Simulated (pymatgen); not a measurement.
# MgCd₃: X-ray and neutron lines compared

MgCd₃, cubic, space group Pm3̄m (No. 221), with a = 4.395 Å (computed by DFT). Both patterns were computed from this one structure by kinematic theory, for Mo Kα radiation (0.7107 Å) and neutrons of 1.5402 Å (nuclear scattering alone). The axis d doesn’t depend on the wavelength, so lines of the same planes stand at the same place.

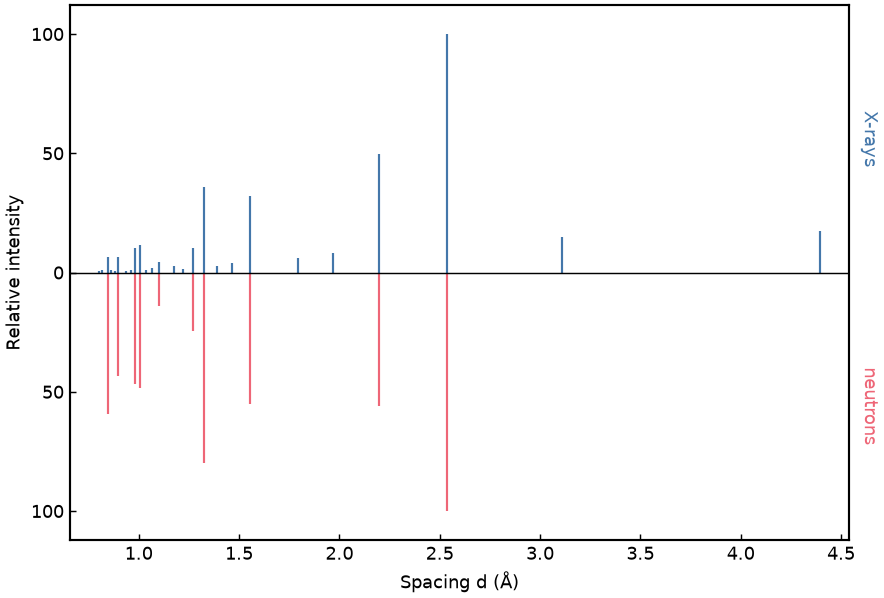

(111), at d = 2.537 Å, is the strongest line with both in the range shown. (511) goes from 7 % with X-rays to 59 % with neutrons. X-rays scatter from electrons, so Cd with 48 of them outweighs Mg with 12, and the atoms' scattering falls off towards small d. Neutrons scatter from nuclei, without such a fall-off, and with scattering lengths that have nothing to do with the number of electrons: 4.9 fm for Cd and 5.4 fm for Mg. The X-ray pattern was computed with B factors of 0.8 to 1.1 Å², the neutron pattern with B factors of 0.8 to 1.0 Å². Both patterns are scaled to their strongest line in the range shown; lines under about 2 % are missing. Whether MgCd₃ takes this structure at room conditions isn't tested here.

Run times and hardware (pymatgen, MgCd3), all on 1 thread of Arm Neoverse V2, shared host:

| run | wall time |
| --- | --- |
| X-ray powder pattern | 1.5 s |
| neutron powder pattern | 1.7 s |
